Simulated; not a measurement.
**How the geometry moves the gap of Sb2S3 (Stibnite)**

Aim: gaps of Sb2S3 (Stibnite) at the database cell and after a full relaxation.

Calculated with an electronic-structure code; PBE, HSE06 and G0W0, plane waves, PAW.

**Experimental background.**

- Gap 1.71 ± 0.03 eV: optical gap, Tauc plot assuming direct allowed transition; UV-vis reflectance, Kubelka-Munk and Tauc plot; powder (crystalline rods about 5.4 um long and 1 um wide, hot-injection synthesis at 150 C for 30 h, dispersed in isop) (“Revealing the formation mechanism and band gap tuning of Sb2S3 nanoparticles”, 2021, pmc:8450970).

- Gap 1.73 eV: optical gap; UV-visible absorption, Kubelka-Munk analysis; bulk crystal (natural single crystal) (“Phase transition mechanism and bandgap engineering of Sb2S3 at gigapascal pressures”, 2021, pmc:9814834).

- Gap 1.7 eV: optical absorption onset; optical absorption; bulk crystal (130 nm flake exfoliated from a vapor-transport-grown single crystal) (“Ultrafast self-trapping of photoexcited carriers sets the upper limit on antimony trisulfide photovoltaic devices”, 2019, pmc:6778121).

- Gap 1.65 eV: optical absorption onset; optical absorption; film (160 nm hydrothermal polycrystalline film on CdS/FTO) (“Ultrafast self-trapping of photoexcited carriers sets the upper limit on antimony trisulfide photovoltaic devices”, 2019, pmc:6778121).

Report form: the programs' logs are mostly left out.

**1. Set-up**

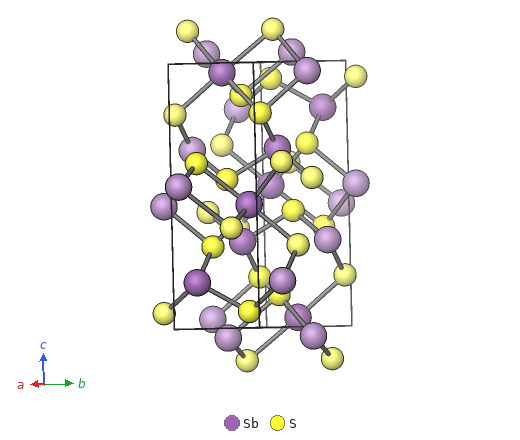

Start, viewed slightly off an axis; antimony purple, sulfur yellow. Some periodic images of atoms are drawn too.

The cell and positions come from the Crystallography Open Database and are kept as given unless a step says otherwise. Spin-orbit coupling is left out unless a step names it. The default PAW set here is soft_2. Its files were made with PBE.

**2. PBE bands at the given cell**

Levels along a band path, at the cheap level, show where the edges lie and whether the meshes to come will hold them.

This step: DFT, PBE, plane waves, PAW.

The input, input.yaml:

```yaml
crystal:
  lattice:
    - [11.311, 0.0, 0.0]
    - [0.0, 3.8389, 0.0]
    - [0.0, 0.0, 11.223]
  atoms:
    - { symbol: Sb, position: [0.47061, 0.25, 0.32595] }
    - { symbol: Sb, position: [0.02939, 0.75, 0.82595] }
    - { symbol: Sb, position: [0.97061, 0.25, 0.17405] }
    - { symbol: Sb, position: [0.52939, 0.75, 0.67405] }
    - { symbol: Sb, position: [0.35059, 0.75, 0.03602] }
    - { symbol: Sb, position: [0.14941, 0.25, 0.53602] }
    - { symbol: Sb, position: [0.85059, 0.75, 0.46398] }
    - { symbol: Sb, position: [0.64941, 0.25, 0.96398] }
    - { symbol: S, position: [0.29214, 0.25, 0.19181] }
    - { symbol: S, position: [0.20786, 0.75, 0.69181] }
    - { symbol: S, position: [0.79214, 0.25, 0.30819] }
    - { symbol: S, position: [0.70786, 0.75, 0.80819] }
    - { symbol: S, position: [0.5498, 0.75, 0.123] }
    - { symbol: S, position: [0.9502, 0.25, 0.623] }
    - { symbol: S, position: [0.0498, 0.75, 0.377] }
    - { symbol: S, position: [0.4502, 0.25, 0.877] }
    - { symbol: S, position: [0.3751, 0.75, 0.4389] }
    - { symbol: S, position: [0.1249, 0.25, 0.9389] }
    - { symbol: S, position: [0.8751, 0.75, 0.0611] }
    - { symbol: S, position: [0.6249, 0.25, 0.5611] }
kpoints:
  mp_grid: { grid: [2, 6, 2] }
  band_path:
    path:
      - [[0.0, 0.0, 0.0], [0.5, 0.0, 0.0], [0.5, 0.5, 0.0], [0.0, 0.5, 0.0], [0.0, 0.0, 0.0], [0.0, 0.0, 0.5], [0.5, 0.0, 0.5], [0.5, 0.5, 0.5], [0.0, 0.5, 0.5], [0.0, 0.0, 0.5]]
      - [[0.5, 0.0, 0.0], [0.5, 0.0, 0.5]]
      - [[0.0, 0.5, 0.0], [0.0, 0.5, 0.5]]
      - [[0.5, 0.5, 0.0], [0.5, 0.5, 0.5]]
    npoints: 10
hamiltonian:
  xc: pbe
scf:
  occupations: { method: fermi_dirac, width: 0.02 }
  n_extra_bands: 10
output:
  eigenvalues: true
  write_density: true
  write_potential: true
  elf: true
  volumetric_format: npy
```

On the command line:

```bash
> dft run input.yaml --threads 3 --pin off --max-ram 92160MiB --backend cuda --events-out ev --progress --plain --runs-dir out --devices 1 --max-vram 13GiB
```

Run time: 17 s. Hardware: 1 × NVIDIA H100 80GB HBM3 (shared by 6 runs) with 3 threads of AMD EPYC 7R13 (Zen 3), shared host; peak memory 1.3 GiB.

Numbers from this step:

| Quantity | Value |
| --- | --- |
| filled bands | 96 |
| gap | 1.304 eV |
| valence top at | Γ |
| conduction bottom at | k = (0.000, 0.000, 0.450) |
| least direct gap | 1.391 eV |

The gap is indirect, with the least direct gap 0.09 eV higher.

**3. The relaxed cell**

Cell and ions were relaxed with PBE-D3(BJ); that run is not shown. It left this cell:

The structure is orthorhombic, space group Pnma (No. 62). Conventional cell: a = 11.178 Å, b = 3.845 Å, c = 10.934 Å, α = 90.00°, β = 90.00°, γ = 90.00°. Sb has 6 S at 2.57 to 3.02 Å nearest. Nearest to Sb lie 5 S at 2.50 to 2.85 Å. Nearest to S lie 3 Sb at 2.57 to 2.67 Å. Nearest to S lie 5 Sb at 2.50 to 3.02 Å. Nearest to S lie 3 Sb at 2.57 to 3.02 Å. Farther neighbours and most contacts between anions are not listed.

**4. PBE at the relaxed cell**

The cell differs from the one that the last finished run ended in (a 11.311 → 11.178 Å, c 11.223 → 10.934 Å; other edges change by under 0.2 %).

input.yaml, the sections that differ from step 2:

```yaml
crystal:
  lattice:
    - [11.1775086361, 0.0, 0.0]
    - [0.0, 3.8446149737, 0.0]
    - [0.0, 0.0, 10.9337208842]
  atoms:
    - { symbol: Sb, position: [0.4786911157, 0.25, 0.3263370021] }
    - { symbol: Sb, position: [0.0213088843, 0.75, 0.8263370021] }
    - { symbol: Sb, position: [0.9786911157, 0.25, 0.1736629979] }
    - { symbol: Sb, position: [0.5213088843, 0.75, 0.6736629979] }
    - { symbol: Sb, position: [0.3456750825, 0.75, 0.0343046072] }
    - { symbol: Sb, position: [0.1543249175, 0.25, 0.5343046072] }
    - { symbol: Sb, position: [0.8456750825, 0.75, 0.4656953928] }
    - { symbol: Sb, position: [0.6543249175, 0.25, 0.9656953928] }
    - { symbol: S, position: [0.2888367417, 0.25, 0.1936803317] }
    - { symbol: S, position: [0.2111632583, 0.75, 0.6936803317] }
    - { symbol: S, position: [0.7888367417, 0.25, 0.3063196683] }
    - { symbol: S, position: [0.7111632583, 0.75, 0.8063196683] }
    - { symbol: S, position: [0.5504296536, 0.75, 0.1267912156] }
    - { symbol: S, position: [0.9495703464, 0.25, 0.6267912156] }
    - { symbol: S, position: [0.0504296536, 0.75, 0.3732087844] }
    - { symbol: S, position: [0.4495703464, 0.25, 0.8732087844] }
    - { symbol: S, position: [0.3753314178, 0.75, 0.4414561785] }
    - { symbol: S, position: [0.1246685822, 0.25, 0.9414561785] }
    - { symbol: S, position: [0.8753314178, 0.75, 0.0585438215] }
    - { symbol: S, position: [0.6246685822, 0.25, 0.5585438215] }
# kpoints, hamiltonian, scf, output: as in step 2
```

The job ended after 12 s (1 × NVIDIA H100 80GB HBM3 (shared by 6 runs) with 3 threads; peak memory 1.3 GiB).

This step gave:

| Property | Result |
| --- | --- |
| gap | 1.220 eV |
| valence top at | k = (0.000, 0.000, 0.100) |
| conduction bottom at | Γ |
| least direct gap | 1.221 eV |

The gap is indirect, with the least direct gap 0.001 eV higher.

**5. HSE06 at the relaxed cell**

The screened hybrid is the usual rung above semilocal functionals: a quarter of exact exchange, cut off beyond a few ångström.

This step: DFT, HSE06, plane waves, PAW.

Edit input.yaml of step 4 so:

```diff
@@ -27,14 +27,20 @@
 kpoints:
-  mp_grid: { grid: [2, 6, 2] }
+  mp_grid: { grid: [2, 4, 2] }
   band_path:
     path:
-      - [[0.0, 0.0, 0.0], [0.5, 0.0, 0.0], [0.5, 0.5, 0.0], [0.0, 0.5, 0.0], [0.0, 0.0, 0.0], [0.0, 0.0, 0.5], [0.5, 0.0, 0.5], [0.5, 0.5, 0.5], [0.0, 0.5, 0.5], [0.0, 0.0, 0.5]]
-      - [[0.5, 0.0, 0.0], [0.5, 0.0, 0.5]]
-      - [[0.0, 0.5, 0.0], [0.0, 0.5, 0.5]]
-      - [[0.5, 0.5, 0.0], [0.5, 0.5, 0.5]]
-    npoints: 10
+      - [0.0, 0.0, 0.0]
+      - [0.5, 0.0, 0.0]
+      - [0.5, 0.5, 0.0]
+      - [0.0, 0.5, 0.0]
+      - [0.0, 0.0, 0.5]
+      - [0.5, 0.0, 0.5]
+      - [0.5, 0.5, 0.5]
+      - [0.0, 0.5, 0.5]
+      - [0.0, 0.0, 0.45]
+      - [0.0, 0.0, 0.1]
+    npoints: 1
 hamiltonian:
-  xc: pbe
+  xc: hse06
 scf:
-  occupations: { method: fermi_dirac, width: 0.02 }
+  occupations: { method: fixed }
   n_extra_bands: 10
```

It took 1.9 min on 1 × NVIDIA H100 80GB HBM3 (shared by 6 runs) with 3 threads; peak memory 2.2 GiB; 3.6 min of CPU time.

This step gave:

| Item | Value |
| --- | --- |
| gap | 1.672 eV |
| valence top at | Γ |
| conduction bottom at | Γ |
| least direct gap | 1.672 eV |

The gap stands +0.45 eV against PBE.

**6. G0W0 at the relaxed cell**

G0W0 replaces the xc potential by the self-energy, built once from these orbitals. Only a window of levels is corrected, while the sums run over the empty bands that the input names.

This step: G0W0 on PBE, plane waves, PAW.

Edit input.yaml of step 5 so:

```diff
@@ -28,25 +28,11 @@
   mp_grid: { grid: [2, 4, 2] }
-  band_path:
-    path:
-      - [0.0, 0.0, 0.0]
-      - [0.5, 0.0, 0.0]
-      - [0.5, 0.5, 0.0]
-      - [0.0, 0.5, 0.0]
-      - [0.0, 0.0, 0.5]
-      - [0.5, 0.0, 0.5]
-      - [0.5, 0.5, 0.5]
-      - [0.0, 0.5, 0.5]
-      - [0.0, 0.0, 0.45]
-      - [0.0, 0.0, 0.1]
-    npoints: 1
 hamiltonian:
-  xc: hse06
+  xc: pbe
 scf:
   occupations: { method: fixed }
-  n_extra_bands: 10
-output:
-  eigenvalues: true
-  write_density: true
-  write_potential: true
-  elf: true
-  volumetric_format: npy
+gw:
+  n_empty_bands: 651
+  ecut_chi: 72
+  qp_bands: [v4, c4]
+  qp_kpoints: band_edges
+  screening: { model: contour_deformation }
```

Wall time 1.8 min (1 × NVIDIA H100 80GB HBM3 (shared by 6 runs) with 3 threads); peak memory 3.6 GiB; 3.1 min of CPU time.

This step gave:

```yaml
bands_summed: 747
rpa_eps_infinity_on_this_mesh_eigenvalues: 10.64, 14.81, 15.41
plane_waves_in_the_screening_matrix: 653
g0w0_gap_on_the_mesh: 1.395 eV
k_of_the_valence_top: 0, 0, 0
k_of_the_conduction_bottom: 0, 0, 0
starting_gap_on_the_mesh: 1.222 eV
least_direct_g0w0_gap_on_the_computed_points: 1.395 eV
```

The gap on the mesh goes from 1.22 eV to 1.40 eV, a correction of +0.17 eV. Between the two edge states, bare exchange in place of the xc potential would open the gap by 4.30 eV, and correlation takes back 4.13 eV.

**7. G0W0 at the given cell**

The input, input.yaml:

```yaml
crystal:
  lattice:
    - [11.311, 0.0, 0.0]
    - [0.0, 3.8389, 0.0]
    - [0.0, 0.0, 11.223]
  atoms:
    - { symbol: Sb, position: [0.47061, 0.25, 0.32595] }
    - { symbol: Sb, position: [0.02939, 0.75, 0.82595] }
    - { symbol: Sb, position: [0.97061, 0.25, 0.17405] }
    - { symbol: Sb, position: [0.52939, 0.75, 0.67405] }
    - { symbol: Sb, position: [0.35059, 0.75, 0.03602] }
    - { symbol: Sb, position: [0.14941, 0.25, 0.53602] }
    - { symbol: Sb, position: [0.85059, 0.75, 0.46398] }
    - { symbol: Sb, position: [0.64941, 0.25, 0.96398] }
    - { symbol: S, position: [0.29214, 0.25, 0.19181] }
    - { symbol: S, position: [0.20786, 0.75, 0.69181] }
    - { symbol: S, position: [0.79214, 0.25, 0.30819] }
    - { symbol: S, position: [0.70786, 0.75, 0.80819] }
    - { symbol: S, position: [0.5498, 0.75, 0.123] }
    - { symbol: S, position: [0.9502, 0.25, 0.623] }
    - { symbol: S, position: [0.0498, 0.75, 0.377] }
    - { symbol: S, position: [0.4502, 0.25, 0.877] }
    - { symbol: S, position: [0.3751, 0.75, 0.4389] }
    - { symbol: S, position: [0.1249, 0.25, 0.9389] }
    - { symbol: S, position: [0.8751, 0.75, 0.0611] }
    - { symbol: S, position: [0.6249, 0.25, 0.5611] }
kpoints:
  mp_grid: { grid: [2, 4, 2] }
hamiltonian:
  xc: pbe
scf:
  occupations: { method: fixed }
gw:
  n_empty_bands: 676
  ecut_chi: 72
  qp_bands: [v4, c4]
  qp_kpoints: band_edges
  screening: { model: contour_deformation }
```

Wall time 1.7 min (1 × NVIDIA H100 80GB HBM3 (shared by 6 runs) with 3 threads); peak memory 3.6 GiB; 2.8 min of CPU time.

Numbers from this step:

```yaml
bands_summed: 772
rpa_eps_infinity_on_this_mesh_eigenvalues: 8.727, 13.10, 13.40
plane_waves_in_the_screening_matrix: 693
g0w0_gap_on_the_mesh: 1.608 eV
k_of_the_valence_top: 0, 0, 0
k_of_the_conduction_bottom: 0, 0, -0.5
starting_gap_on_the_mesh: 1.310 eV
least_direct_g0w0_gap_on_the_computed_points: 1.639 eV
```

The gap on the mesh goes from 1.31 eV to 1.61 eV, a correction of +0.30 eV. Between the two edge states, bare exchange in place of the xc potential would open the gap by 4.62 eV, and correlation takes back 4.32 eV.

**8. Together**

G0W0 rows are gaps on the mesh, lowered by the amount that the mesh misses the start's edges, a rough step that assumes the same correction there.

```
   level  given cell (eV)  relaxed cell (eV)  change (eV)
     PBE             1.30               1.22        −0.08
   HSE06                -               1.67            -
G0W0@PBE             1.60               1.39        −0.21
```

**9. Summary of results**

```json
{
 "volume change": "−3.6 %",
 "PBE, given cell": "1.30 eV",
 "PBE, relaxed cell": "1.22 eV",
 "HSE06, relaxed cell": "1.67 eV",
 "G0W0@PBE, relaxed cell": "1.39 eV",
 "G0W0@PBE, given cell": "1.60 eV",
 "known limits": "not at the basis limit; no spin-orbit coupling; coarse k mesh"
}
```

Relaxation changes the volume by −3.6 % and the gap by −0.08 eV (PBE) and −0.21 eV (G0W0@PBE). Against experiment, by G0W0@PBE at the given cell: the gap of 1.60 eV lies −0.13 eV from the measured 1.73 eV (optical, 2021); the gap of 1.60 eV lies −0.10 eV from the measured 1.7 eV (optical, 2019); the gap of 1.60 eV lies −0.05 eV from the measured 1.65 eV (optical, 2019). An exciton line or allowed optical edge lies below the quasiparticle gap by the binding energy; a forbidden edge can push the onset above it. The calculation has static nuclei and no excitons; a measured gap holds zero-point and thermal motion, which mostly lowers it. Bands and cutoff are finite, so the gap is not at the basis limit. The miss can reach some tenths of an eV and take either sign; the mesh is an error of its own. The 2×4×2 mesh is coarse for this cell (its supercell is 15 Å along the shortest edge). The RPA ε∞ on it, from the PBE start, is 8.73, 13.10 and 13.40; such meshes misread the long-range screening, most where the gap is narrow. The many-body steps are scalar-relativistic: spin-orbit coupling is not in them.

[Paths, hosts, dates, memory and timing lines, banners, echoed tables and standing remarks are left out of the program output.]

[Logs are printed without paths, hosts, clocks, repeated set-up lines and the standing remarks that a program may print on its own settings, such as how far it seeks lower states.]

[Runs of the session that timed out or met a known fault of the program may be left out.]

[Cells called generated may have been cut or substituted from an entry of the Crystallography Open Database or the Materials Project.]

[Hosts, paths, dates, database ids (printed as entryN), source tags and the programs' standing remarks are cut or masked in the printed files.]
